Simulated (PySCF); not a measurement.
**C₄H₁₂Cl₂Si₂: NMR shifts at several levels of theory**

How much do the NMR shifts of C₄H₁₂Cl₂Si₂ (`C[Si](C)(Cl)[Si](C)(C)Cl`) depend on the level of theory, and what does each level cost?

Programs: PySCF 2.14.0, with density-fitted response routines of our own. Each step states its level of theory. These are calculated values for one molecule in the gas phase, unless marked as measured. Atoms are numbered from 0 throughout.

**Experimental background.**

U. Herzog, Habilitationsschrift, TU Bergakademie Freiberg, 2002/2003 reports, for a solution: ²⁹Si shift of Si1, Si4 against TMS 17.4 ppm.

How close the calculation comes is told below.

### Step 1. The starting structure

20 atoms, charge 0, multiplicity 1; geometry from: GFN2-xTB.

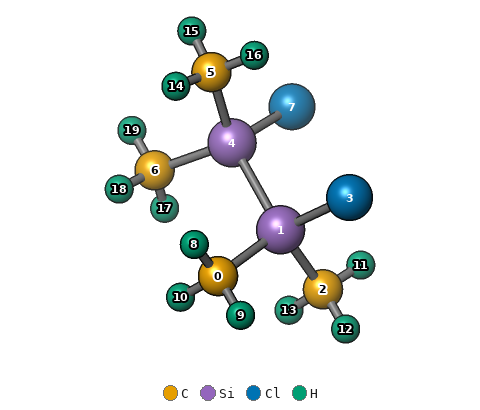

As it starts; carbon amber, silicon purple, chlorine blue, hydrogen teal, atoms numbered.

### Step 2. Relaxing the molecule at PBE0-D3(BJ)/def2-SVP

The job: settings as JSON, then the geometry in Å.

```
{"job": {"xc": "PBE0", "basis": "def2-SVP", "d3": "d3bj", "grid": 1, "kind": "geom"}, "charge": 0, "multiplicity": 1}
C      1.642526     1.493558    -0.573513
Si     1.177181    -0.340706    -0.316309
C      2.205648    -1.040257     1.132047
Cl     1.788057    -1.328072    -2.003846
Si    -1.129647    -0.579601     0.010559
C     -2.126653    -0.356300    -1.601395
C     -1.763263     0.676329     1.301708
Cl    -1.592213    -2.437652     0.738130
H      1.115588     1.920276    -1.421970
H      2.706087     1.607244    -0.764039
H      1.399147     2.091039     0.299241
H      2.005857    -2.098661     1.274710
H      3.273306    -0.930347     0.958384
H      1.968267    -0.535506     2.063812
H     -2.011841     0.647509    -1.999062
H     -3.188213    -0.532192    -1.446608
H     -1.788533    -1.050494    -2.365472
H     -1.272030     0.537786     2.260398
H     -1.582809     1.698081     0.983315
H     -2.831609     0.568644     1.466875
```

Standard output:

```text
step   0  E = -1657.88755646  max force = 0.023830
step   1  E = -1657.89380828  max force = 0.005261
step   2  E = -1657.89438339  max force = 0.002719
step   3  E = -1657.89448849  max force = 0.000592
step   4  E = -1657.89450307  max force = 0.000624
step   5  E = -1657.89450345  max force = 0.000863
step   6  E = -1657.89450428  max force = 0.000702
step   7  E = -1657.89451417  max force = 0.000293
optimisation converged
```

Run time: 2.8 min. Hardware: 1 thread, shared host.

Step by step:

| step | energy from step 0 (eV) | largest force component (eV/Å) |
| --- | --- | --- |
| 0 | 0.0000 | 1.2254 |
| 1 | -0.1701 | 0.2705 |
| 2 | -0.1858 | 0.1398 |
| 3 | -0.1886 | 0.0304 |
| 4 | -0.1890 | 0.0321 |
| 5 | -0.1890 | 0.0444 |
| 6 | -0.1891 | 0.0361 |
| 7 | -0.1893 | 0.0151 |

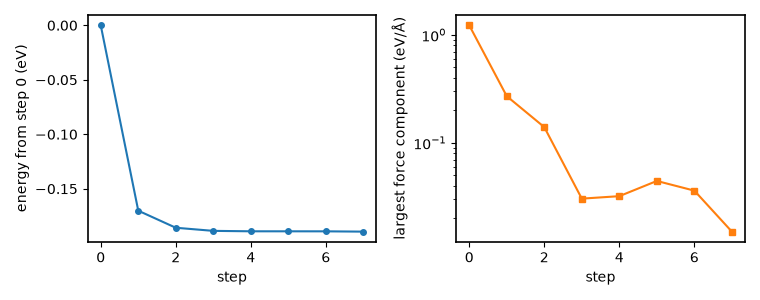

Energy and largest force along the relaxation.

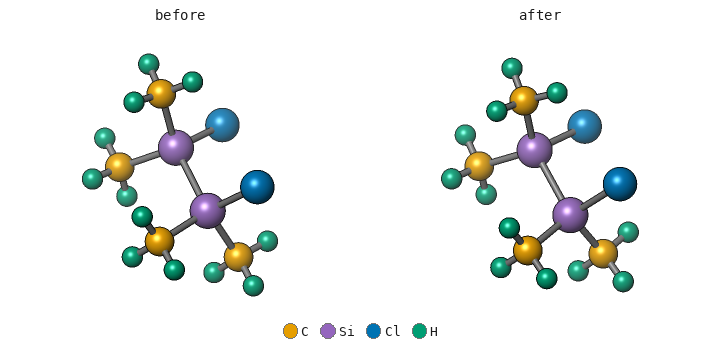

The geometry before (left) and after (right).

Close pairs (by a distance rule), those that changed most:

| bond | before (Å) | after (Å) | change (Å) |
| --- | --- | --- | --- |
| Si4–Cl7 | 2.048 | 2.099 | +0.051 |
| Si1–Cl3 | 2.048 | 2.099 | +0.051 |
| Si1–C2 | 1.909 | 1.870 | -0.039 |
| Si4–C5 | 1.908 | 1.870 | -0.038 |
| Si4–C6 | 1.909 | 1.875 | -0.035 |
| C0–Si1 | 1.910 | 1.876 | -0.034 |
| C0–H10 | 1.085 | 1.102 | +0.017 |
| C6–H18 | 1.085 | 1.102 | +0.017 |

The final coordinates are the input of the step that follows.

| at the end point | value |
| --- | --- |
| rotational constants (GHz, main isotopes) | 1.162, 0.692, 0.656 |
| dipole moment (D) | 3.19 |

### Step 3. NMR shieldings: KT3/pcSseg-1

The job: settings as JSON, then the geometry in Å.

```
{"job": {"kind": "nmr", "xc": "KT3", "basis": "pcSseg-1", "pop": false}, "charge": 0, "multiplicity": 1}
C      1.817946     1.417265    -0.437887
Si     1.169316    -0.327698    -0.209024
C      2.008481    -1.190844     1.221682
Cl     1.599603    -1.399728    -1.961773
Si    -1.167048    -0.427956    -0.042951
C     -1.957931    -0.215624    -1.724536
C     -1.871575     0.766717     1.218457
Cl    -1.588932    -2.371524     0.629257
H      1.348525     1.910572    -1.302116
H      2.907133     1.403370    -0.601542
H      1.612712     2.020693     0.461328
H      1.619771    -2.214429     1.327037
H      3.098091    -1.238046     1.070595
H      1.809463    -0.649452     2.160854
H     -1.793752     0.808876    -2.096127
H     -3.041932    -0.402418    -1.679682
H     -1.505571    -0.916708    -2.441480
H     -1.423316     0.608971     2.210917
H     -1.677344     1.806840     0.910188
H     -2.960767     0.631271     1.309696
```

Level: GIAO KT3/pcSseg-1 NMR shielding, non-relativistic, gas phase.

Standard output:

```text
coarse grid: 18280 points
cycle   1  E = -1672.2628870851  dE =  2.729e-01  |g| = 8.178e-01  |ddm| = 3.998e+00
cycle   2  E = -1672.0929760583  dE =  1.699e-01  |g| = 1.119e+00  |ddm| = 1.978e+00
cycle   3  E = -1672.4364400802  dE = -3.435e-01  |g| = 9.476e-02  |ddm| = 1.213e+00
cycle   4  E = -1672.4387124834  dE = -2.272e-03  |g| = 2.419e-02  |ddm| = 1.652e-01
cycle   5  E = -1672.4388820918  dE = -1.696e-04  |g| = 6.697e-03  |ddm| = 4.220e-02
cycle   6  E = -1672.4388927585  dE = -1.067e-05  |g| = 2.613e-03  |ddm| = 1.106e-02
cycle   7  E = -1672.4388945486  dE = -1.790e-06  |g| = 4.150e-04  |ddm| = 4.056e-03
final grid: 156640 points
cycle   8  E = -1672.4885719546  dE = -2.650e-04  |g| = 2.690e-02  |ddm| = 5.686e-02
cycle   9  E = -1672.4885185803  dE =  5.337e-05  |g| = 2.396e-02  |ddm| = 5.113e-02
cycle  10  E = -1672.4886268195  dE = -1.082e-04  |g| = 7.810e-03  |ddm| = 4.203e-02
cycle  11  E = -1672.4886449961  dE = -1.818e-05  |g| = 1.105e-03  |ddm| = 1.210e-02
cycle  12  E = -1672.4886453578  dE = -3.617e-07  |g| = 1.673e-04  |ddm| = 1.639e-03
cycle  13  E = -1672.4886453646  dE = -6.843e-09  |g| = 6.185e-05  |ddm| = 2.517e-04
cycle  14  E = -1672.4886453656  dE = -9.404e-10  |g| = 9.672e-06  |ddm| = 6.376e-05
converged SCF energy = -1672.4886453656

GIAO shielding tensors (ppm)
atom      isotropic    diamagn.    paramagn.     s11        s22        s33       span
  0 C      179.129     255.398     -76.270    169.113    180.535    187.738     18.625
  1 Si     337.906     883.110    -545.204    299.456    338.747    375.513     76.058
  2 C      180.078     254.778     -74.701    171.104    180.914    188.215     17.111
  3 Cl     950.461    1152.478    -202.017    901.439    950.751    999.192     97.753
  4 Si     337.588     883.075    -545.487    299.823    337.141    375.801     75.979
  5 C      179.952     254.884     -74.932    170.835    180.657    188.364     17.529
  6 C      179.209     255.358     -76.149    168.919    180.759    187.948     19.029
  7 Cl     951.591    1152.401    -200.809    903.417    949.278   1002.080     98.663
  8 H       30.911      32.360      -1.449     26.901     29.280     36.551      9.649
  9 H       30.661      29.351       1.310     26.558     28.245     37.181     10.623
 10 H       31.286      32.682      -1.396     27.114     29.050     37.693     10.579
 11 H       30.339      31.189      -0.850     25.661     29.776     35.579      9.918
 12 H       30.777      28.959       1.818     26.615     28.271     37.445     10.830
 13 H       31.242      32.120      -0.879     27.182     28.814     37.728     10.545
 14 H       31.262      32.178      -0.916     27.224     28.814     37.749     10.525
 15 H       30.794      28.972       1.822     26.604     28.292     37.484     10.880
 16 H       30.266      31.325      -1.059     25.459     29.956     35.382      9.923
 17 H       30.905      32.283      -1.377     26.944     29.219     36.553      9.609
 18 H       31.293      32.703      -1.410     27.075     29.101     37.703     10.628
 19 H       30.653      29.301       1.352     26.534     28.249     37.177     10.644
```

It took 58 s on 1 thread, shared host.

The references, computed at this level on geometries of the same kind, shield at (ppm): ¹H TMS 31.32, ¹³C TMS 182.3, ²⁹Si TMS 365.5, ³⁵Cl HCl 935. Their shielding less the atom's gives the shift. The references are single molecules in the gas phase. Atoms listed in one row are averaged.

| atoms | environment | σ (ppm) | δ (ppm) | measured |
| --- | --- | --- | --- | --- |
| C0, C2, C5, C6 | methyl carbon bonded to Si | 179.6 | 2.7 | – |
| H8, H9, H10, H11, H12 and 7 more | hydrogen on a methyl carbon bonded to Si | 30.87 | 0.45 | – |
| Si1, Si4 | silicon bonded to 2 C, Cl, Si | 337.7 | 27.8 | 17.4 |
| Cl3, Cl7 | chlorine bonded to Si | 951 | -16 | – |

Sources of the measured values: solution; U. Herzog, Habilitationsschrift, TU Bergakademie Freiberg, 2002/2003, against TMS.

### Step 4. Nuclear shieldings: KT2/pcSseg-1

The job, as its differences from that of step 3:

```diff
@@ -1,2 +1,2 @@
-{"job": {"kind": "nmr", "xc": "KT3", "basis": "pcSseg-1", "pop": false}, "charge": 0, "multiplicity": 1}
+{"job": {"kind": "nmr", "xc": "KT2", "basis": "pcSseg-1", "pop": false}, "charge": 0, "multiplicity": 1}
 C      1.817946     1.417265    -0.437887
```

Level: GIAO KT2/pcSseg-1 NMR shielding, non-relativistic, gas phase.

Standard output:

```text
coarse grid: 18280 points
cycle   1  E = -1673.5447451524  dE =  3.011e-01  |g| = 7.845e-01  |ddm| = 3.988e+00
cycle   2  E = -1673.3841924079  dE =  1.606e-01  |g| = 1.082e+00  |ddm| = 1.860e+00
cycle   3  E = -1673.7034570516  dE = -3.193e-01  |g| = 9.294e-02  |ddm| = 1.142e+00
cycle   4  E = -1673.7056251835  dE = -2.168e-03  |g| = 2.480e-02  |ddm| = 1.664e-01
cycle   5  E = -1673.7058079908  dE = -1.828e-04  |g| = 5.984e-03  |ddm| = 4.303e-02
cycle   6  E = -1673.7058162981  dE = -8.307e-06  |g| = 2.545e-03  |ddm| = 1.032e-02
final grid: 156640 points
cycle   7  E = -1673.7671635937  dE = -2.160e-04  |g| = 2.688e-02  |ddm| = 4.202e-02
cycle   8  E = -1673.7670337106  dE =  1.299e-04  |g| = 3.034e-02  |ddm| = 5.051e-02
cycle   9  E = -1673.7672470925  dE = -2.134e-04  |g| = 7.078e-03  |ddm| = 4.111e-02
cycle  10  E = -1673.7672613144  dE = -1.422e-05  |g| = 1.210e-03  |ddm| = 1.050e-02
cycle  11  E = -1673.7672617353  dE = -4.208e-07  |g| = 2.263e-04  |ddm| = 1.989e-03
cycle  12  E = -1673.7672617494  dE = -1.415e-08  |g| = 4.122e-05  |ddm| = 3.474e-04
cycle  13  E = -1673.7672617498  dE = -4.229e-10  |g| = 6.152e-06  |ddm| = 5.878e-05
converged SCF energy = -1673.7672617498

GIAO shielding tensors (ppm)
atom      isotropic    diamagn.    paramagn.     s11        s22        s33       span
  0 C      179.577     256.201     -76.624    168.345    181.314    189.072     20.727
  1 Si     330.838     883.680    -552.841    290.599    331.151    370.766     80.166
  2 C      180.511     255.465     -74.954    170.334    181.503    189.696     19.362
  3 Cl     940.295    1152.259    -211.964    892.147    943.511    985.228     93.081
  4 Si     330.500     883.644    -553.144    291.006    329.588    370.906     79.900
  5 C      180.345     255.555     -75.210    170.044    181.150    189.841     19.797
  6 C      179.664     256.161     -76.497    168.143    181.554    189.294     21.150
  7 Cl     941.559    1152.184    -210.625    894.257    941.946    988.474     94.217
  8 H       30.754      32.197      -1.443     26.660     29.111     36.491      9.831
  9 H       30.495      29.236       1.259     26.338     28.031     37.117     10.779
 10 H       31.142      32.501      -1.359     26.882     28.862     37.682     10.799
 11 H       30.178      31.114      -0.935     25.429     29.601     35.504     10.075
 12 H       30.605      28.854       1.751     26.398     28.049     37.369     10.971
 13 H       31.093      31.932      -0.838     26.949     28.611     37.720     10.771
 14 H       31.114      31.985      -0.871     26.993     28.608     37.741     10.748
 15 H       30.622      28.866       1.755     26.389     28.069     37.407     11.017
 16 H       30.105      31.262      -1.157     25.232     29.785     35.298     10.066
 17 H       30.747      32.122      -1.374     26.700     29.049     36.492      9.792
 18 H       31.150      32.524      -1.374     26.843     28.914     37.692     10.848
 19 H       30.487      29.188       1.299     26.314     28.035     37.114     10.801
```

Wall time 62 s (1 thread, shared host).

In short: δ C0 3.2, Si1 30.4, Cl3 2, H8 0.47 ppm (means over like atoms).

### Step 5. Shielding tensors: PBE0/STO-3G

The job, as its differences from that of step 4:

```diff
@@ -1,2 +1,2 @@
-{"job": {"kind": "nmr", "xc": "KT2", "basis": "pcSseg-1", "pop": false}, "charge": 0, "multiplicity": 1}
+{"job": {"kind": "nmr", "xc": "PBE0", "basis": "STO-3G", "pop": true}, "charge": 0, "multiplicity": 1}
 C      1.817946     1.417265    -0.437887
```

With the program's defaults for keys left out, this is: GIAO PBE0/STO-3G NMR shielding, non-relativistic, gas phase.

Standard output:

```text
coarse grid: 18280 points
cycle   1  E = -1639.9418312035  dE = -5.611e-01  |g| = 4.636e-01  |ddm| = 5.092e+00
cycle   2  E = -1639.9796666897  dE = -3.784e-02  |g| = 3.909e-01  |ddm| = 1.588e+00
cycle   3  E = -1640.0358238205  dE = -5.616e-02  |g| = 1.836e-02  |ddm| = 6.756e-01
cycle   4  E = -1640.0359705683  dE = -1.467e-04  |g| = 4.469e-03  |ddm| = 4.745e-02
cycle   5  E = -1640.0359786734  dE = -8.105e-06  |g| = 1.523e-03  |ddm| = 1.138e-02
final grid: 156640 points
cycle   6  E = -1639.9578615494  dE = -7.397e-06  |g| = 5.954e-03  |ddm| = 1.813e-02
cycle   7  E = -1639.9578635559  dE = -2.006e-06  |g| = 5.420e-03  |ddm| = 1.556e-02
cycle   8  E = -1639.9578727688  dE = -9.213e-06  |g| = 9.012e-05  |ddm| = 7.462e-03
cycle   9  E = -1639.9578727717  dE = -2.836e-09  |g| = 2.908e-05  |ddm| = 2.057e-04
cycle  10  E = -1639.9578727720  dE = -3.151e-10  |g| = 5.295e-06  |ddm| = 5.421e-05
converged SCF energy = -1639.9578727720

GIAO shielding tensors (ppm)
atom      isotropic    diamagn.    paramagn.     s11        s22        s33       span
  0 C      232.682     247.685     -15.003    230.258    232.022    235.767      5.509
  1 Si     489.951     872.428    -382.477    448.482    476.537    544.833     96.351
  2 C      233.465     247.051     -13.587    229.821    232.932    237.640      7.819
  3 Cl    1182.137    1131.884      50.253   1083.871   1224.568   1237.971    154.100
  4 Si     489.678     872.390    -382.712    449.385    474.718    544.930     95.545
  5 C      233.478     247.155     -13.677    229.547    232.953    237.933      8.386
  6 C      232.749     247.657     -14.908    230.133    232.008    236.107      5.975
  7 Cl    1181.677    1131.785      49.892   1083.885   1224.005   1237.141    153.256
  8 H       32.154      32.191      -0.037     26.438     29.989     40.034     13.597
  9 H       31.935      29.868       2.067     25.865     28.843     41.095     15.230
 10 H       32.398      32.523      -0.125     26.630     29.701     40.861     14.231
 11 H       31.726      30.728       0.998     25.419     30.598     39.160     13.741
 12 H       31.983      29.355       2.628     25.833     28.783     41.334     15.501
 13 H       32.354      31.804       0.550     26.824     29.385     40.852     14.029
 14 H       32.357      31.866       0.491     26.860     29.361     40.850     13.991
 15 H       31.987      29.366       2.620     25.801     28.785     41.373     15.572
 16 H       31.683      30.833       0.850     25.238     30.815     38.996     13.758
 17 H       32.156      32.118       0.037     26.487     29.927     40.053     13.566
 18 H       32.406      32.527      -0.120     26.579     29.767     40.874     14.295
 19 H       31.935      29.816       2.119     25.854     28.853     41.098     15.244
```

Wall time 12 s (1 thread, shared host).

Key values: δ C0 1.6, Si1 27.8, Cl3 -156, H8 0.52 ppm (means over like atoms).

[end of part 1 of 2]
